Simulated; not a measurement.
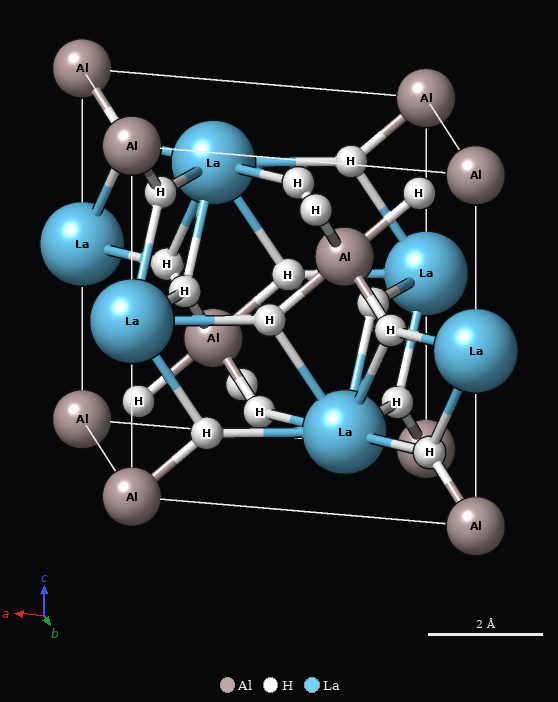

The structure as given in the input (ball-and-stick view of the cell 3 times as large as that of the calculation, set on its symmetry axes, seen at an oblique angle). An atom can appear more than once, as a periodic image.

Single-point calculation, with input and output: LaAlH6

System: LaAlH6 (R-3m, 8 atoms in the cell).
Method: DFT PBEsol, scalar-relativistic, plane waves, PAW, no spin polarisation.

The structure derives from a Materials Project entry. Figures and captions count atoms from 1; the log counts them from 0 in places.

**Input**
```yaml
crystal:
  lattice:
    - [3.26882514, 1.88725707, 2.10409799]
    - [-3.26882514, 1.88725707, 2.10409799]
    - [0.0, -3.77451415, 2.10409799]
  atoms:
    - { symbol: Al, position: [0.0, 0.0, 0.0] }
    - { symbol: H, position: [0.93995012, 0.29182287, 0.29182287] }
    - { symbol: H, position: [0.29182287, 0.93995012, 0.29182287] }
    - { symbol: H, position: [0.29182287, 0.29182287, 0.93995012] }
    - { symbol: H, position: [0.06004988, 0.70817713, 0.70817713] }
    - { symbol: H, position: [0.70817713, 0.06004988, 0.70817713] }
    - { symbol: H, position: [0.70817713, 0.70817713, 0.06004988] }
    - { symbol: La, position: [0.5, 0.5, 0.5] }
basis:
  ecutwfc: 420
kpoints:
  mp_grid: { grid: [6, 6, 6] }
hamiltonian:
  xc: pbesol
scf:
  occupations: { method: gaussian, width: 0.1 }
output:
  forces: true
  stress: true
  eigenvalues: true
```

Hardware: 8 threads of Arm Neoverse V1, 24 GiB of memory available, shared host.

Launched with:
```bash
dft run input.yaml --threads 8 --pin off --max-ram 14336MiB --backend cpu --events-out ev --progress --plain --runs-dir out
```

**Output**
```
Engine: dft, aarch64-unknown-linux-gnu
Pseudopotentials: kind: paw
Pseudopotential: Al, paw, valence charge 3, recommended cutoff 420 eV (normal), Al.paw
Pseudopotential: H, paw, valence charge 1, recommended cutoff 420 eV (normal), H.paw
Pseudopotential: La, paw, valence charge 11, recommended cutoff 420 eV (normal), La.paw
Functional definition: PBEsol
  exchange = pbesol_x
  correlation = pbesol_c
Crystal: 8 atoms, lattice volume = 77.883 Å³
Basis set: ecut = 420 eV, 1525 PW (Γ), exchange–correlation on 60×60×60 points (8 copies of the dense FFT grid, shifted against one another)
Bands: 18, of which v1, the nominal top of the filled ones, is band 10 counted from 1 (9 counted from 0)
Symmetry: 12 space group operations
Space group: R-3m (ITA 166), of the structure as read, at distance tolerance 4.3e-5 Å
k-points: 32 of 216
Non-local potential: Al, projectors of the file, l = 0: 2, l = 1: 2, l = 2: 1
Non-local potential: H, projectors of the file, l = 0: 2, l = 1: 1
Non-local potential: La, projectors of the file, l = 0: 3, l = 1: 2, l = 2: 2, l = 3: 3
PAW form: soft (Blöchl's): semilocal exchange-correlation on the pseudo side does not see the compensation charge
PAW frozen core: Al, regenerated for the run's functional, and the local potential with it (the file was generated under x = pbe(κ = 0.804, μ = 0.2195149727645171), c = pbe(β = 0.06672455060314922))
PAW frozen core: La, regenerated for the run's functional, and the local potential with it (the file was generated under x = pbe(κ = 0.804, μ = 0.2195149727645171), c = pbe(β = 0.06672455060314922))
PAW one-centre angular grid: Al, 110 points (default); XC on 64 Gauss nodes
PAW one-centre angular grid: H, 110 points (default); XC on 64 Gauss nodes
PAW one-centre angular grid: La, 590 points (default); XC on 64 Gauss nodes
Initial density: superposition of atomic densities (neutral atoms: chi_scale 0, normalization atom), corrected by the library's trained network
Initial wavefunctions: pseudopotential atomic-orbital guess
Functional: x = pbesol(κ = 0.804, μ = 0.12345679012345678), c = pbesol(β = 0.046)
SCF iter   1: F=—  HF=-6782.525175 eV  |F-HF|=—  |Δ(HF+E_count)|=         —  Δρ=8.57e-3  dr2=4.15e-2  ethr=1.77e-3  ⟨swp⟩=5.4  Hψ=2837  notcnv=0
preconditioner: auto → none  [insulator: Δε(μ)=2.209 eV  Ē_g=10.427 eV  σ=0.100 eV  W_gap=1.00  n_scr=12 (ndim 8)  ℏωp=17.9 eV  f_vac=0.000  D(μ)=0.00/eV (n_scr^D=0)  ε∞_Penn≈3.9]
SCF iter   2: F=—  HF=-6782.513605 eV  |F-HF|=—  |Δ(HF+E_count)|=   1.16e-2  Δρ=2.86e-3  dr2=4.90e-3  ethr=2.07e-4  ⟨swp⟩=1.9  Hψ=1026  notcnv=0
SCF iter   3: F=—  HF=-6782.512708 eV  |F-HF|=—  |Δ(HF+E_count)|=   8.97e-4  Δρ=1.11e-3  dr2=1.53e-3  ethr=2.45e-5  ⟨swp⟩=2.2  Hψ=1079  notcnv=0
automatic band count: iteration 3 solves 17 bands in place of 18: the levels show a gap, and the empty bands left out lie too high to hold charge; the band table lists the bands solved (type scf.n_extra_bands for more)
SCF iter   4: F=—  HF=-6782.512292 eV  |F-HF|=—  |Δ(HF+E_count)|=   4.16e-4  Δρ=1.91e-4  dr2=1.41e-5  ethr=7.66e-6  ⟨swp⟩=2.0  Hψ=772  notcnv=0
SCF iter   5: F=—  HF=-6782.512319 eV  |F-HF|=—  |Δ(HF+E_count)|=   2.70e-5  Δρ=3.52e-5  dr2=3.84e-7  ethr=7.04e-8  ⟨swp⟩=2.3  Hψ=869  notcnv=0  defer=4
SCF iter   6: F=-6782.512319 eV  HF=-6782.512319 eV  |F-HF|=6.18e-9  |Δ(HF+E_count)|=   3.65e-7  Δρ=4.45e-6  dr2=5.11e-9  ethr=5.00e-10  ⟨swp⟩=6.1  Hψ=2458  notcnv=0
SCF 1 converged in 6 iterations: F = -6782.512319 eV  dr2 = 5.11e-9
  greatest PAW one-centre occupation: 0.972 electrons in one spin orbital (limit 2), on the La atom at site 7 (counted from 0), in its partial waves of l = 0
```

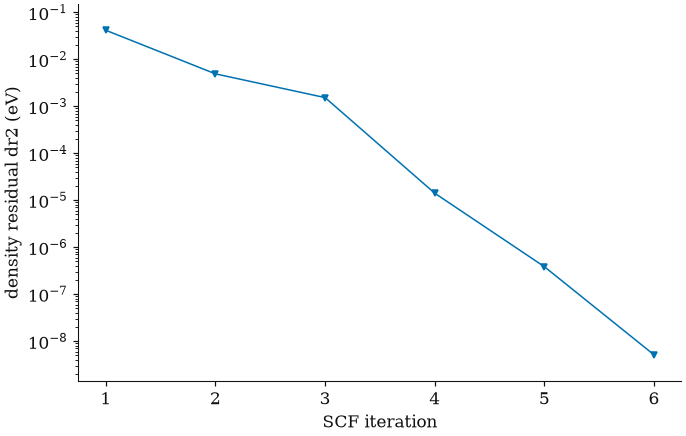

Convergence of the self-consistent field: density residual dr2 against the SCF iteration. The residual falls at every step.

```
SCF converged after 6 iterations
Free energy (F): -6782.512319 eV
Harris-Foulkes:  -6782.512319 eV  (|F-HF|=6.18e-9)
Internal energy: -6782.512319 eV  (E = F + TS)
E sigma→0 (E₀):  -6782.512319 eV
Fermi energy:    6.384344 eV
--- Per-component energies (eV) ---
  E_band       = -82.432129
  E_kinetic    = 296.657919
  E_local      = -466.877677  (includes V_loc(G=0)·N_el)
  E_nonlocal   = 116.083457
  E_hartree    = 145.585147
  E_xc         = -231.261971
  E_vxc        = -246.179158  (∫ρ·V_xc dr)
  E_paw        = -5787.083339  (= ΣΔE_a)
  E_vpaw       = -73.279576  (= ΣTr[D̂ρ^β])
  E_aug_tail   = -0.007129  (compensation charges beyond the density's cutoff)
  E_ewald      = -855.797374
  E_core_change = 0.188648  (= ΣΔE_core)
  E_smearing   = -0.000000  (= −TS)
  E_closure    = -0.000000  (closes the sum)
  Σ components = -6782.512319   (vs F -6782.512319, Δ=0.00e0)
--- Forces (eV/Å), atoms counted from 1 ---
  atom   1  Al    -0.00000000     0.00000000     0.00000000
  atom   2  H     -0.12785276    -0.07381582     0.14739662
  atom   3  H      0.12785276    -0.07381582     0.14739662
  atom   4  H      0.00000000     0.14763165     0.14739663
  atom   5  H      0.12785276     0.07381582    -0.14739662
  atom   6  H     -0.12785276     0.07381582    -0.14739662
  atom   7  H     -0.00000000    -0.14763165    -0.14739663
  atom   8  La     0.00000000     0.00000000     0.00000000
  max |Σ_I F_I| component: 8.33e-17 eV/Å
--- Stress (GPa, compression-positive) ---
       -1.933455       0.000000      -0.000000
        0.000000      -1.933455       0.000000
       -0.000000       0.000000      -2.009805
  P = ⅓ Tr σ = -1.9589 GPa (-19.589 kbar)
--- Band table (eV; the first three rows and the last of 32) ---
  k-point 0: bands = ["-25.9154", "-9.7370", "-9.4986", "-9.4986", "-2.5234", "2.9916", "2.9916", "3.4807", "3.4807", "3.5683", "7.5280", "8.6462", "8.7447", "8.8024", "8.8024", "9.0014", "9.0014"]
  k-point 1: bands = ["-25.9114", "-9.7748", "-9.5542", "-9.4940", "-2.2284", "2.3169", "2.7261", "3.2369", "3.9090", "3.9625", "7.9700", "8.4766", "8.7128", "8.7760", "8.7852", "8.9529", "8.9810"]
  k-point 2: bands = ["-25.9033", "-9.9129", "-9.5903", "-9.4847", "-1.4592", "1.1289", "2.4710", "2.7219", "4.5587", "4.7700", "8.2998", "8.5118", "8.6502", "8.7344", "8.7534", "8.9086", "8.9948"]
  k-point 31: bands = ["-25.8695", "-9.8678", "-9.8224", "-9.8224", "0.2327", "1.0318", "1.8966", "1.8966", "3.8600", "3.8600", "8.3152", "8.7984", "8.7984", "8.8852", "8.8852", "8.9108", "8.9526"]
```

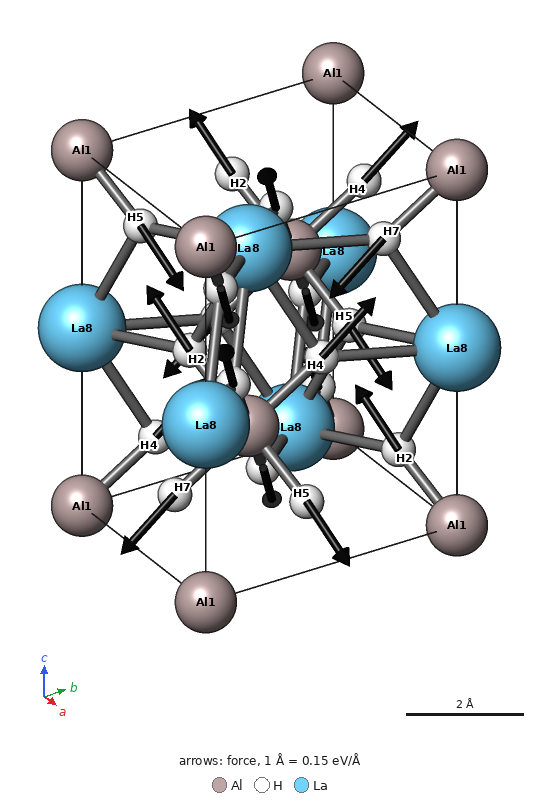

Forces on the atoms as black arrows (ball-and-stick view of the cell 3 times as large as that of the calculation, set on its symmetry axes, seen slightly off an axis; atoms are numbered from 1 in the order of the input). The largest act on all 6 H atoms (0.21 eV/Å). The geometry is not a stationary point of this energy.

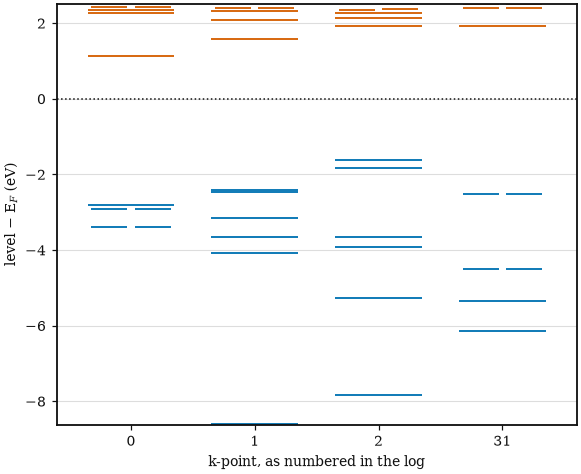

Kohn–Sham levels near the Fermi level (dotted) at the few k-points that the log prints; levels within 0.02 eV of each other stand side by side. Among these points the highest filled and lowest empty levels are 2.76 eV apart; the gap on the full mesh, 2.29 eV, has an edge at a point that isn't printed.

**Key numbers**

- outcome: converged
- space group (tolerance 0.01 Å): R-3m (166)
- electrons treated: 20
- free energy: −6782.5123 eV
- Fermi energy: 6.384 eV
- gap on the k-point mesh: 2.29 eV
- pressure: −1.96 GPa
- largest force (length of the vector): 0.209 eV/Å
- wall time: 0.65 s (CPU time 3.2 s)
- peak memory: 0.44 GiB
